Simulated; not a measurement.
Single-point calculation, with input and output: MgC12 (charge +2)

MgC12 (defect cell, 13 atoms in the cell, total charge +2), computed with DFT LDA, scalar-relativistic, plane waves, PAW, PAW set soft_1, no spin polarisation.

The structure derives from an entry of the Crystallography Open Database. Figures and captions count atoms from 1; the log counts them from 0 in places.

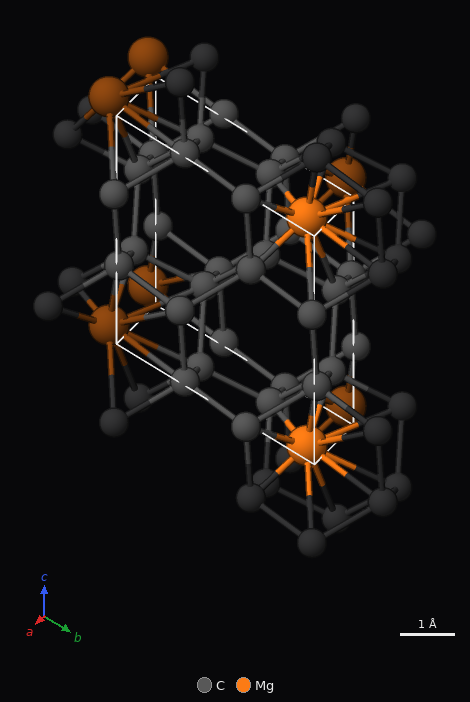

The structure as given in the input (ball-and-stick view of the cell of the calculation, seen slightly off an axis; neighbours outside the cell are drawn fainter). Near neighbours in the crystal (not all of them lie inside the picture): C has 4 C at 1.52 to 1.55 Å and 1 Mg at 1.46 to 2.14 Å; Mg has 12 C at 1.46 to 2.14 Å.

The input
```yaml
crystal:
  lattice:
    - [0.0, 0.0, 4.1358046069]
    - [3.7246012175, 2.1503995155, 0.0]
    - [-3.7246012174, 2.1503995155, 0.0]
  atoms:
    - { symbol: C, position: [0.0628326789, 0.3333333333, 0.3333333333] }
    - { symbol: C, position: [0.0628326789, 0.6666666667, 1.0] }
    - { symbol: C, position: [0.0628326789, 0.0, 0.6666666667] }
    - { symbol: C, position: [0.5628326789, 0.3333333333, 1.0] }
    - { symbol: C, position: [0.5628326789, 0.6666666667, 0.6666666667] }
    - { symbol: C, position: [0.5628326789, 0.0, 0.3333333333] }
    - { symbol: C, position: [0.4371673211, 0.3333333333, 0.3333333333] }
    - { symbol: C, position: [0.4371673211, 0.6666666667, 1.0] }
    - { symbol: C, position: [0.4371673211, 0.0, 0.6666666667] }
    - { symbol: C, position: [0.9371673211, 0.3333333333, 1.0] }
    - { symbol: C, position: [0.9371673211, 0.6666666667, 0.6666666667] }
    - { symbol: C, position: [0.9371673211, 0.0, 0.3333333333] }
    - { symbol: Mg, position: [1.7705006544, -0.0833333333, 0.0] }
total_charge: 2
basis:
  ecutwfc: 420
kpoints:
  mp_grid: { grid: [4, 6, 6] }
hamiltonian:
  xc: lda
  pseudopotentials: { kind: paw, paw: { folder: soft_1 } }
scf:
  occupations: { method: gaussian, width: 0.05 }
output:
  forces: true
  stress: true
  eigenvalues: true
  write_density: true
  write_potential: true
  elf: true
  volumetric_format: npy
```

Launch command:
```bash
dft run input.yaml --threads 4 --pin off --max-ram 8192MiB --backend cpu --events-out ev --progress --plain --runs-dir out
```

What the program printed
```
Warning: [file] the record states the generating functional pbe (its physics header spells it `PBE`), which answers neither for hamiltonian.xc's functional nor for the lda family's — results may be inconsistent (PPs are generated against a specific XC)
Warning: [file] the record states the generating functional pbe (its physics header spells it `PBE`), which answers neither for hamiltonian.xc's functional nor for the lda family's — results may be inconsistent (PPs are generated against a specific XC)
Engine: dft, aarch64-unknown-linux-gnu
Pseudopotentials: kind: paw
Pseudopotential: C, paw, valence charge 4, recommended cutoff 420 eV (normal), [file]
Pseudopotential: Mg, paw, valence charge 10, recommended cutoff 420 eV (normal), [file]
Functional definition: SPW92
  exchange = slater_x
  correlation = pw_c
Crystal: 13 atoms, lattice volume = 66.250 Å³
Basis set: ecut = 420 eV, 1279 PW (Γ)
Bands: 41, of which v1, the nominal top of the filled ones, is band 28 counted from 1 (27 counted from 0)
Symmetry: 2 space group operations
Space group: Cm (ITA 8), of the structure as read, at distance tolerance 4.0e-5 Å
k-points: 47 of 144 (time reversal used)
Non-local potential: C, projectors of the file, l = 0: 2, l = 1: 2, l = 2: 1
Non-local potential: Mg, projectors of the file, l = 0: 3, l = 1: 2, l = 2: 1
PAW form: soft (Blöchl's): semilocal exchange-correlation on the pseudo side does not see the compensation charge
PAW frozen core: C, regenerated for the run's functional, and the local potential with it (the file was generated under x = pbe(κ = 0.804, μ = 0.2195149727645171), c = pbe(β = 0.06672455060314922))
PAW frozen core: Mg, regenerated for the run's functional, and the local potential with it (the file was generated under x = pbe(κ = 0.804, μ = 0.2195149727645171), c = pbe(β = 0.06672455060314922))
PAW one-centre angular grid: C, 110 points (default); XC on 64 Gauss nodes
PAW one-centre angular grid: Mg, 110 points (default); XC on 64 Gauss nodes
Initial density: superposition of atomic densities (chi_scale 0.1, normalization cell, long waves kept (reshape's long-wave potential 0.01 eV rms))
Initial wavefunctions: pseudopotential atomic-orbital guess
Functional: x = slater, c = lda
SCF iter   1: F=—  HF=-4842.778368 eV  |F-HF|=—  |Δ(HF+E_count)|=         —  Δρ=1.93e-1  dr2=2.93e1  ethr=3.10e-3  ⟨swp⟩=7.1  Hψ=9661  notcnv=0  defer=41
preconditioner: auto → Resta (q_TF=auto, 2.653 Å⁻¹)  ε∞=4.3  [insulator: Δε(μ)=4.675 eV  Ē_g=17.320 eV  σ=0.050 eV  W_gap=1.00  n_scr=20 (ndim 8)  ℏωp=31.6 eV  f_vac=0.000  D(μ)=0.00/eV (n_scr^D=0)  ε∞_Penn≈4.3]
SCF iter   2: F=—  HF=-4833.311824 eV  |F-HF|=—  |Δ(HF+E_count)|=    9.47e0  Δρ=9.62e-2  dr2=6.56e0  ethr=3.10e-3  ⟨swp⟩=4.0  Hψ=4494  notcnv=0  defer=292
SCF iter   3: F=—  HF=-4830.689096 eV  |F-HF|=—  |Δ(HF+E_count)|=    2.62e0  Δρ=1.87e-2  dr2=2.23e-1  ethr=3.10e-3  ⟨swp⟩=3.6  Hψ=3747  notcnv=0  defer=289
SCF iter   4: F=—  HF=-4830.633040 eV  |F-HF|=—  |Δ(HF+E_count)|=   5.61e-2  Δρ=5.36e-3  dr2=1.11e-2  ethr=3.99e-4  ⟨swp⟩=2.9  Hψ=3467  notcnv=0  defer=292
SCF iter   5: F=—  HF=-4830.633618 eV  |F-HF|=—  |Δ(HF+E_count)|=   5.78e-4  Δρ=9.82e-4  dr2=4.67e-4  ethr=1.98e-5  ⟨swp⟩=2.4  Hψ=2877  notcnv=0  defer=292
SCF iter   6: F=—  HF=-4830.633640 eV  |F-HF|=—  |Δ(HF+E_count)|=   2.11e-5  Δρ=1.90e-4  dr2=1.44e-5  ethr=8.34e-7  ⟨swp⟩=2.0  Hψ=2950  notcnv=0  defer=292
SCF iter   7: F=—  HF=-4830.633639 eV  |F-HF|=—  |Δ(HF+E_count)|=   5.53e-7  Δρ=4.99e-5  dr2=1.30e-6  ethr=2.57e-8  ⟨swp⟩=2.0  Hψ=3080  notcnv=0  defer=292
SCF iter   8: F=—  HF=-4830.633639 eV  |F-HF|=—  |Δ(HF+E_count)|=   2.62e-7  Δρ=1.41e-5  dr2=1.04e-7  ethr=2.33e-9  ⟨swp⟩=2.0  Hψ=2763  notcnv=0  defer=292
SCF iter   9: F=-4830.633639 eV  HF=-4830.633639 eV  |F-HF|=1.20e-9  |Δ(HF+E_count)|=   1.70e-8  Δρ=2.94e-6  dr2=2.95e-9  ethr=1.79e-10  ⟨swp⟩=18.2  Hψ=15482  notcnv=0
SCF 1 converged in 9 iterations: F = -4830.633639 eV  dr2 = 2.95e-9
  greatest PAW one-centre occupation: 1.015 electrons in one spin orbital (limit 2), on the Mg atom at site 12 (counted from 0), in its partial waves of l = 1
```

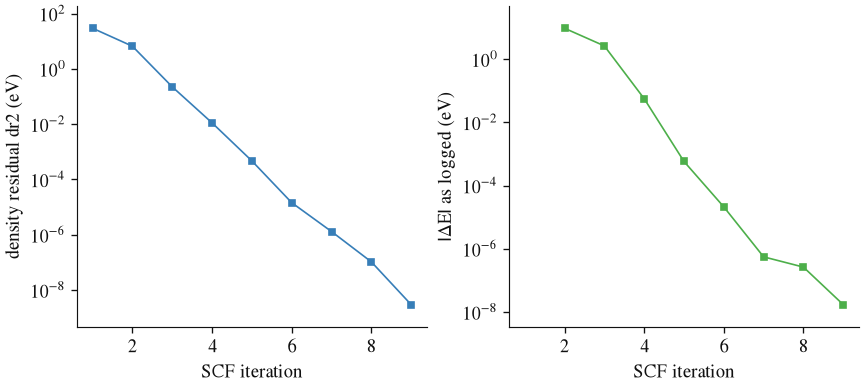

Convergence of the self-consistent field: density residual dr2 and size of the energy change against the SCF iteration. The residual falls at every step.

```
SCF converged after 9 iterations
Free energy (F): -4830.633639 eV
Harris-Foulkes:  -4830.633639 eV  (|F-HF|=1.20e-9)
Internal energy: -4830.633639 eV  (E = F + TS)
E sigma→0 (E₀):  -4830.633639 eV
Fermi energy:    17.369332 eV
--- Per-component energies (eV) ---
  E_band       = 22.767274
  E_kinetic    = 1159.443801
  E_local      = -2390.890009  (includes V_loc(G=0)·N_el)
  E_nonlocal   = 485.788480
  E_hartree    = 811.228322
  E_xc         = -589.927511
  E_vxc        = -731.867129  (∫ρ·V_xc dr)
  E_paw        = -1378.839361  (= ΣΔE_a)
  E_vpaw       = -122.163470  (= ΣTr[D̂ρ^β])
  E_aug_tail   = 0.000119  (compensation charges beyond the density's cutoff)
  E_ewald      = -2928.341949
  E_core_change = 0.904469  (= ΣΔE_core)
  E_smearing   = -0.000000  (= −TS)
  E_closure    = 0.000000  (closes the sum)
  E_deformation_potential = 51.651560  (in the stress; not in F)
  Σ components = -4830.633639   (vs F -4830.633639, Δ=0.00e0)
--- Forces (eV/Å), atoms counted from 1 ---
  atom   1  C      0.25566707     1.25108507     1.08880808
  atom   2  C     -5.70667835    -3.29475228     7.45294272
  atom   3  C      1.21130499    -0.40412836     1.08880808
  atom   4  C      1.50535681     0.86911816    -1.07622949
  atom   5  C      2.18801269   -11.19181827    -6.63364648
  atom   6  C     -8.59839259     7.49078371    -6.63364648
  atom   7  C      0.20005347     0.84519309    -0.61049736
  atom   8  C     -3.12844166    -1.80620663    -4.06820242
  atom   9  C      0.83198542    -0.24934516    -0.61049736
  atom  10  C      2.03336111     1.17396158     1.06255212
  atom  11  C      3.18973428   -16.30894989     8.21741386
  atom  12  C    -12.52909777    10.91686587     8.21741386
  atom  13  Mg    18.54713246    10.70819192    -7.49521232
  max |Σ_I F_I| component: 6.81e-6 eV/Å
--- Stress (GPa, compression-positive) ---
      121.072164     -42.753739      -8.311537
      -42.753739     170.439930      -4.798668
       -8.311537      -4.798668     130.288402
  P = ⅓ Tr σ = 140.6002 GPa (1406.002 kbar)
--- Band table (eV; the first three rows and the last of 47) ---
  k-point 0: bands = ["-59.3877", "-27.4892", "-27.0000", "-26.6222", "-6.1264", "-0.3805", "0.9264", "0.9921", "1.2394", "1.4011", "1.9071", "4.2930", "4.5703", "5.1476", "5.1666", "6.4712", "6.4857", "8.0825", "8.2357", "8.3480", "8.4925", "8.6525", "8.8072", "12.3760", "12.4437", "14.8572", "15.3437", "15.5996", "19.1390", "19.4989", "20.4781", "20.8554", "20.9803", "23.8810", "23.9221", "25.0465", "26.6376", "27.1258", "27.2566", "27.6297", "28.0967"]
  k-point 1: bands = ["-59.3877", "-27.4900", "-27.0000", "-26.6225", "-5.8867", "-0.5543", "-0.1900", "0.1271", "1.4131", "2.0925", "2.5528", "4.0875", "4.8425", "5.1793", "5.5667", "6.1928", "7.1060", "7.2834", "7.5358", "9.0046", "9.1133", "9.6757", "9.7682", "11.4070", "11.9152", "14.4827", "14.6080", "15.1502", "19.6976", "20.0810", "20.8457", "21.0976", "21.3108", "24.0980", "24.3283", "25.3488", "25.7238", "25.9603", "26.6574", "26.9442", "27.2317"]
  k-point 2: bands = ["-59.3877", "-27.4916", "-26.9999", "-26.6229", "-5.1783", "-2.4018", "-0.4869", "0.3866", "1.0217", "2.6250", "2.7542", "3.9599", "4.3453", "5.8000", "5.9436", "6.3159", "6.9458", "8.1599", "8.7447", "9.1321", "9.3793", "10.4155", "10.6480", "11.1649", "11.3711", "12.7834", "13.8101", "13.9621", "20.8310", "20.9960", "21.6475", "21.7854", "22.0793", "22.4699", "24.0469", "24.7377", "25.2145", "25.6462", "25.7558", "26.2736", "26.6008"]
  k-point 46: bands = ["-59.3876", "-27.4902", "-27.0033", "-26.6243", "-3.0382", "-2.6265", "-1.6365", "-1.3222", "-0.3657", "-0.0965", "3.7892", "4.1304", "5.7815", "6.3096", "7.8290", "8.5144", "9.3061", "9.4099", "9.7096", "9.9615", "10.0266", "10.3038", "10.4525", "10.5610", "10.8274", "10.8843", "11.5031", "11.6899", "20.9989", "21.3126", "21.8832", "21.9833", "22.3335", "22.5408", "23.1336", "23.6333", "24.4434", "24.5188", "24.9668", "25.2125", "26.1631"]
```

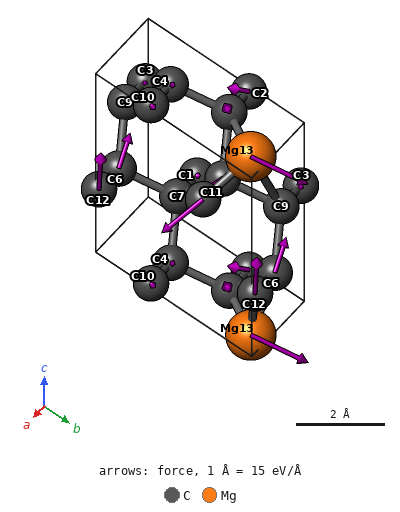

Forces on the atoms as pink arrows (ball-and-stick view of the cell of the calculation, seen slightly off an axis; atoms are numbered from 1 in the order of the input); the smallest are left out. The largest act on Mg13 (22.69 eV/Å); C11, C12 (18.54 eV/Å); C5, C6 (13.19 eV/Å); C2 (9.95 eV/Å). The geometry is not a stationary point of this energy.

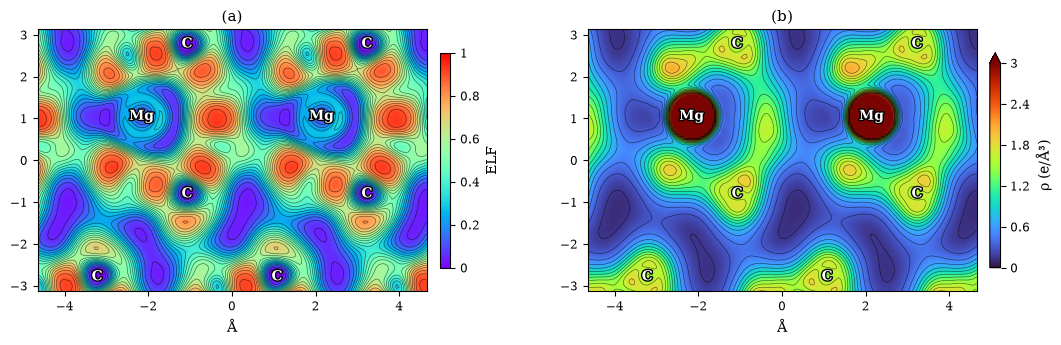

(a) electron localisation function; (b) valence electron density on the (101̄) plane of the calculation cell. The section cuts through C and Mg sites. Away from the nuclei the density in this plane falls to 0.11 e/Å³ at its lowest. In a PAW calculation such maps are meaningful between the atoms, not at the nuclei.

Key numbers

- outcome: converged
- electrons treated: 56
- free energy: −4830.6336 eV
- Fermi energy: 17.369 eV
- gap on the k-point mesh: 3.54 eV
- pressure: 140.60 GPa
- largest force (length of the vector): 22.690 eV/Å
- hardware: 4 threads of Arm Neoverse V1, 24 GiB of memory available, shared host
- wall time: 5.7 s (CPU time 22 s)
- peak memory: 0.39 GiB

Remarks

The program warns: the PAW datasets were made with another functional.
